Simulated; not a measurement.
# Knight shift of Al₂Pt: the part of the electron spins

Al₂Pt, cubic, space group Fm3̄m (No. 225). In a metal the field turns over some spins near the Fermi level, and their density at a nucleus adds to the field there. This was computed with PBE, by applying a field of 300 T to the spins on a 13 × 13 × 13 k-mesh and dividing the contact field by it.

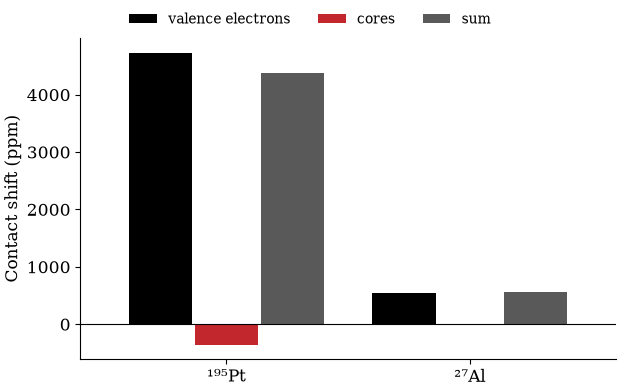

¹⁹⁵Pt has the largest shift, 4381 ppm (0.44 %). The orbital shift, which can be large in transition metals, isn't computed here. With only a 5 × 5 × 5 mesh the shift of Pt comes to 29312 ppm; such shifts need dense meshes. Spin–orbit coupling is left out.

Wall times in the study that this comes from, which may hold more runs than are used here (PBE, spin-polarised, Al2Pt, 3 atoms, cutoff 420 eV), all on 4 threads of Arm Neoverse V1, shared host:

| run | k-mesh | wall time |
| --- | --- | --- |
| SCF, fields at the nuclei and DOS | 13×13×13 | 5.1 s |
| SCF and fields at the nuclei | 5×5×5 | 1.3 s |
